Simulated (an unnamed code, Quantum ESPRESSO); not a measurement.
## TaRu (Pm-3m): faulty phonon inputs

What do faulty inputs do to a phonon run on TaRu (Pm-3m)?

Main program and level: Quantum ESPRESSO 7.5; DFT LDA, scalar-relativistic, plane waves, JTH PAW pseudopotentials.

## Step 1: The structure

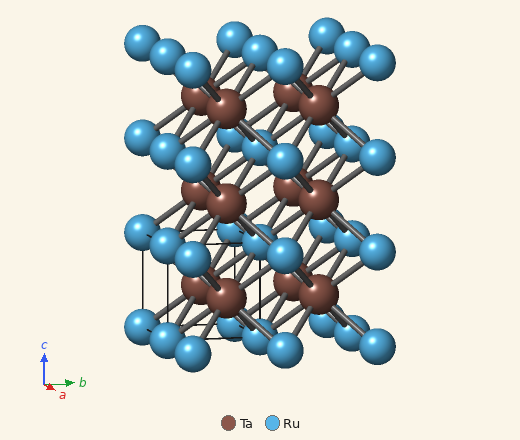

The starting structure, seen slightly off an axis (tantalum brown, ruthenium blue). 2×2×3 cells are drawn. Some periodic images of atoms are drawn too.

Structure file:

```
CELL_PARAMETERS angstrom
3.11702 0.00000 0.00000
0.00000 3.11702 0.00000
0.00000 0.00000 3.11702
ATOMIC_POSITIONS crystal
Ta 0.50000 0.50000 0.50000
Ru 0.00000 0.00000 0.00000
```

## Step 2: Ground state

The response is built on this ground state, so it is converged far tighter than an energy would need. Occupations are smeared.

scf.in

```
&control
   calculation = 'scf'
   prefix = 'x'
   outdir = './tmp'
   pseudo_dir = './pseudo'
   tprnfor = .true.
   tstress = .true.
/
&system
   ibrav = 1
   celldm(1) = 5.8903102
   nat = 2
   ntyp = 2
   ecutwfc = 40.0
   ecutrho = 200.0
   occupations = 'smearing'
   smearing = 'mv'
   degauss = 0.02
/
&electrons
   conv_thr = 1.0d-12
   mixing_beta = 0.7
   electron_maxstep = 100
/
ATOMIC_SPECIES
 Ta    180.9479  Ta.upf
 Ru    101.0700  Ru.upf
ATOMIC_POSITIONS crystal
 Ta     0.500000000   0.500000000   0.500000000
 Ru     0.000000000   0.000000000   0.000000000
K_POINTS automatic
 12 12 12 0 0 0
```

The run is started by

```console
> OMP_NUM_THREADS=1 mpirun -n 4 pw.x -nk 4 -in scf.in > scf.out
```

The program printed:

```text
[banners, grids, parts of the stress and lines that vanish by symmetry left out]
Program PWSCF v.7.5
     file Ta.upf: wavefunction(s)  5S 6S 5P 6P 5D 0D renormalized
     file Ru.upf: wavefunction(s)  4P 0P 4D 0D renormalized
[...]
kinetic-energy cutoff     =      40.0000  Ry
     charge density cutoff     =     200.0000  Ry
     scf convergence threshold =      1.0E-12
[...]
Exchange-correlation= SLA PW NOGX NOGC
                           (   1   4   0   0   0   0   0)
[...]
48 Sym. Ops., with inversion, found
[...]
number of k points=    84  Marzari-Vanderbilt smearing, width (Ry)=  0.0200
[...]
End of self-consistent calculation
[...]
the Fermi energy is    22.4589 ev
!    total energy              =   -1131.52609720 Ry
[...]
convergence has been achieved in  13 iterations
[...]
atom    1 type  1   force =     0.00000000    0.00000000    0.00000000
     atom    2 type  2   force =     0.00000000    0.00000000    0.00000000
     Total force =     0.000000     Total SCF correction =     0.000000
[...]
total   stress  (Ry/bohr**3)                   (kbar)     P=        1.23
[...]
XML data file, charge density, pseudopotentials, collected wavefunctions

   JOB DONE.
```

Elapsed: 7 s, on 4 MPI ranks of Arm Neoverse V2, shared host.

Numbers from this step:

```
volume per atom   : 15.14 Å³
pressure          : 0.123 GPa
gap on the k-mesh : 0 eV
```

The cell stands at 0.12 GPa, close enough for phonons.

## Step 3: Linear response at Γ

At q = 0 one unit cell holds all displacements; symmetry groups them into irreducible representations that are solved one by one. With smeared occupations no response to a homogeneous field can be asked.

ph.in

```
phonons
&inputph
   prefix = 'x'
   outdir = './tmp'
   fildyn = 'g.dyn'
   tr2_ph = 1.0d-18
   alpha_mix(1) = 0.4
   nmix_ph = 8
/
0.000000000 0.000000000 0.000000000
```

The run is started by

```console
> OMP_NUM_THREADS=1 mpirun -n 4 ph.x -nk 4 -in ph.in > ph.out
```

The program printed:

```text
[banners, grids, parts of the stress and lines that vanish by symmetry left out]
[banner, memory and clock lines left out]
Program PHONON v.7.5

     ./tmp/x.save/

     file Ta.upf: wavefunction(s)  5S 6S 5P 6P 5D 0D renormalized
     file Ru.upf: wavefunction(s)  4P 0P 4D 0D renormalized

     IMPORTANT: XC functional enforced from input :
     Exchange-correlation= PW
                           (   1   4   0   0   0   0   0)
     Any further DFT definition will be discarded
     Please, verify this is what you really want

     G-vector sticks info

     Check: negative core charge=   -0.000019
     Reading collected, re-writing distributed wavefunctions in ./tmp/

     Number and degeneracy of irreps per q-point
       N         xq(1)         xq(2)         xq(3)   N irreps
       1   0.000000000   0.000000000   0.000000000       2
        3   3

     Calculation of q =    0.0000000   0.0000000   0.0000000

     phonons

     bravais-lattice index     =            1
     lattice parameter (alat)  =       5.8903  a.u.
     unit-cell volume          =     204.3688 (a.u.)^3
     number of atoms/cell      =            2
     number of atomic types    =            2
     kinetic-energy cut-off    =      40.0000  Ry
     charge density cut-off    =     200.0000  Ry
     convergence threshold     =      1.0E-18
     beta                      =       0.4000
     number of iterations used =            8
     Exchange-correlation= PW
                           (   1   4   0   0   0   0   0)

     celldm(1)=    5.89031  celldm(2)=    0.00000  celldm(3)=    0.00000
     celldm(4)=    0.00000  celldm(5)=    0.00000  celldm(6)=    0.00000

     crystal axes: (cart. coord. in units of alat)
               a(1) = (  1.0000  0.0000  0.0000 )
               a(2) = (  0.0000  1.0000  0.0000 )
               a(3) = (  0.0000  0.0000  1.0000 )

     reciprocal axes: (cart. coord. in units 2 pi/alat)
               b(1) = (  1.0000  0.0000  0.0000 )
               b(2) = (  0.0000  1.0000  0.0000 )
               b(3) = (  0.0000  0.0000  1.0000 )

     Atoms inside the unit cell:

     Cartesian axes

     site n.  atom      mass           positions (alat units)
        1  Ta    180.9479   tau(    1) = (    0.50000    0.50000    0.50000  )
        2  Ru    101.0700   tau(    2) = (    0.00000    0.00000    0.00000  )

     Computing dynamical matrix for
                    q = (   0.0000000   0.0000000   0.0000000 )

     49 Sym.Ops. (with q -> -q+G )

     G cutoff =  175.7707  (   9771 G-vectors)     FFT grid: ( 27, 27, 27)
     G cutoff =  140.6166  (   6979 G-vectors)  smooth grid: ( 24, 24, 24)

     number of k points=    84  Marzari-Vanderbilt smearing, width (Ry)=  0.0200
                       cart. coord. in units 2pi/alat
        k(    1) = (   0.0000000   0.0000000   0.0000000), wk =   0.0011574
        k(    2) = (   0.0000000   0.0000000   0.0833333), wk =   0.0069444
        k(    3) = (   0.0000000   0.0000000   0.1666667), wk =   0.0069444
        [... further k-points left out ...]

     PseudoPot. # 1 for Ta read from file:
     ./pseudo/Ta.upf
     Pseudo is Projector augmented-wave + core cor, Zval = 13.0
     Shape of augmentation charge: SINC**2
     Using radial grid of 1120 points,  6 beta functions with:
                l(1) =   0
                l(2) =   0
                l(3) =   1
                l(4) =   1
                l(5) =   2
                l(6) =   2
     Q(r) pseudized with 0 coefficients

     PseudoPot. # 2 for Ru read from file:
     ./pseudo/Ru.upf
     Pseudo is Projector augmented-wave + core cor, Zval = 16.0
     Shape of augmentation charge: SINC**2
     Using radial grid of 1080 points,  6 beta functions with:
                l(1) =   0
                l(2) =   0
                l(3) =   1
                l(4) =   1
                l(5) =   2
                l(6) =   2
     Q(r) pseudized with 0 coefficients

     Mode symmetry, O_h (m-3m)  point group:

     Atomic displacements:
     There are    2 irreducible representations

     Representation     1      3 modes -  To be done

     Representation     2      3 modes -  To be done

     Alpha used in Ewald sum =   1.9000

     Representation #   1 modes #   1   2   3

     Self-consistent Calculation
      thresh= 1.000E-02 alpha_mix =  0.400 |ddv_scf|^2 =  1.873E-05
      thresh= 4.327E-04 alpha_mix =  0.400 |ddv_scf|^2 =  6.567E-07
      thresh= 8.104E-05 alpha_mix =  0.400 |ddv_scf|^2 =  4.210E-08
      thresh= 2.052E-05 alpha_mix =  0.400 |ddv_scf|^2 =  4.700E-10
      thresh= 2.168E-06 alpha_mix =  0.400 |ddv_scf|^2 =  6.561E-12
      thresh= 2.562E-07 alpha_mix =  0.400 |ddv_scf|^2 =  1.493E-12
      thresh= 1.222E-07 alpha_mix =  0.400 |ddv_scf|^2 =  1.002E-14
      thresh= 1.001E-08 alpha_mix =  0.400 |ddv_scf|^2 =  1.609E-16
      thresh= 1.268E-09 alpha_mix =  0.400 |ddv_scf|^2 =  2.989E-17
      thresh= 5.467E-10 alpha_mix =  0.400 |ddv_scf|^2 =  7.874E-20

     End of self-consistent calculation

     Convergence has been achieved

     Representation #   2 modes #   4   5   6

     Self-consistent Calculation
      thresh= 1.000E-02 alpha_mix =  0.400 |ddv_scf|^2 =  7.328E-06
      thresh= 2.707E-04 alpha_mix =  0.400 |ddv_scf|^2 =  2.884E-07
      thresh= 5.371E-05 alpha_mix =  0.400 |ddv_scf|^2 =  1.497E-08
      thresh= 1.224E-05 alpha_mix =  0.400 |ddv_scf|^2 =  1.842E-10
      thresh= 1.357E-06 alpha_mix =  0.400 |ddv_scf|^2 =  2.941E-12
      thresh= 1.715E-07 alpha_mix =  0.400 |ddv_scf|^2 =  7.044E-13
      thresh= 8.393E-08 alpha_mix =  0.400 |ddv_scf|^2 =  5.802E-15
      thresh= 7.617E-09 alpha_mix =  0.400 |ddv_scf|^2 =  1.352E-16
      thresh= 1.163E-09 alpha_mix =  0.400 |ddv_scf|^2 =  2.114E-17
      thresh= 4.598E-10 alpha_mix =  0.400 |ddv_scf|^2 =  1.370E-19

     End of self-consistent calculation

     Convergence has been achieved

     Number of q in the star =    1
     List of q in the star:
          1   0.000000000   0.000000000   0.000000000

     Diagonalizing the dynamical matrix

     q = (    0.000000000   0.000000000   0.000000000 )

 **************************************************************************
     freq (    1) =       0.091931 [THz] =       3.066475 [cm-1]
     freq (    2) =       0.091931 [THz] =       3.066475 [cm-1]
     freq (    3) =       0.091931 [THz] =       3.066475 [cm-1]
     freq (    4) =       4.325671 [THz] =     144.288851 [cm-1]
     freq (    5) =       4.325671 [THz] =     144.288851 [cm-1]
     freq (    6) =       4.325671 [THz] =     144.288851 [cm-1]
 **************************************************************************

     Mode symmetry, O_h (m-3m)  point group:

     freq (   1-   3) =          3.1  [cm-1]   --> T_1u G_15  G_4- I
     freq (   4-   6) =        144.3  [cm-1]   --> T_1u G_15  G_4- I
```

It took 1.9 min on 4 MPI ranks; 7.5 min of CPU time.

Numbers from this step:

* largest acoustic frequency at the zone centre before the sum rule: 3.07 cm⁻¹
* highest optical zone-centre mode (no LO-TO term): 144.3 cm⁻¹
* lowest optical zone-centre mode: 144.3 cm⁻¹

The acoustic modes at Γ come out as far as 3.1 cm⁻¹ from zero, where they should vanish, a small numerical error.

## Step 4: Self-consistent run for the response: a meta-GGA with ultrasoft or PAW files

scf.in: that of step 2 with these lines changed.

```diff
@@ -15,2 +15,3 @@
    ecutrho = 200.0
+   input_dft = 'tpss'
    occupations = 'smearing'
@@ -20,5 +21,5 @@
 &electrons
-   conv_thr = 1.0d-12
+   conv_thr = 1.0d-10
    mixing_beta = 0.7
-   electron_maxstep = 100
+   electron_maxstep = 60
 /
```

The run is started by

```console
> OMP_NUM_THREADS=1 mpirun -n 4 pw.x -nk 4 -in scf.in > scf.out
```

The program printed:

```text
[banner, memory and clock lines left out]
Program PWSCF v.7.5

     file Ta.upf: wavefunction(s)  5S 6S 5P 6P 5D 0D renormalized
     file Ru.upf: wavefunction(s)  4P 0P 4D 0D renormalized

     IMPORTANT: XC functional enforced from input :
     Exchange-correlation= TPSS
                           (   0   0   0   0   0   1   0)
     Any further DFT definition will be discarded
     Please, verify this is what you really want

 %%%%%%%%%%%%%%%%%%%%%%%%%%%%%%%%%%%%%%%%%%%%%%%%%%%%%%%%%%%%%%%%%%%%%%%%%%%%%%
     Error in routine setup (1):
     Meta-GGA not implemented with USPP/PAW
 %%%%%%%%%%%%%%%%%%%%%%%%%%%%%%%%%%%%%%%%%%%%%%%%%%%%%%%%%%%%%%%%%%%%%%%%%%%%%%

     stopping ...
[abort message of the MPI launcher left out]
[abort message of the MPI launcher left out]
```

Elapsed: 0.69 s, on 4 MPI ranks.

The program refused the input: “Error in routine setup (1)”.

The fault: a meta-GGA with ultrasoft or PAW files.

pw.x runs meta-GGAs with norm-conserving files alone.

## Step 5: Summary of results

| Item | Value |
| --- | --- |
| A meta-GGA with ultrasoft or PAW files (pw.x) | refused: Error in routine setup (1) |

**Reading.** An error message ends the chain for a meta-GGA with ultrasoft or PAW files.

[Host names and launcher messages were left out of these logs when they were recorded.]

[Logs are printed without paths, hosts, clocks, repeated set-up lines and the standing remarks that a program may print on its own settings, such as how far it seeks lower states.]

[Hosts, paths, dates, database ids (printed as entryN), source tags and the programs' standing remarks are cut or masked in the printed files.]
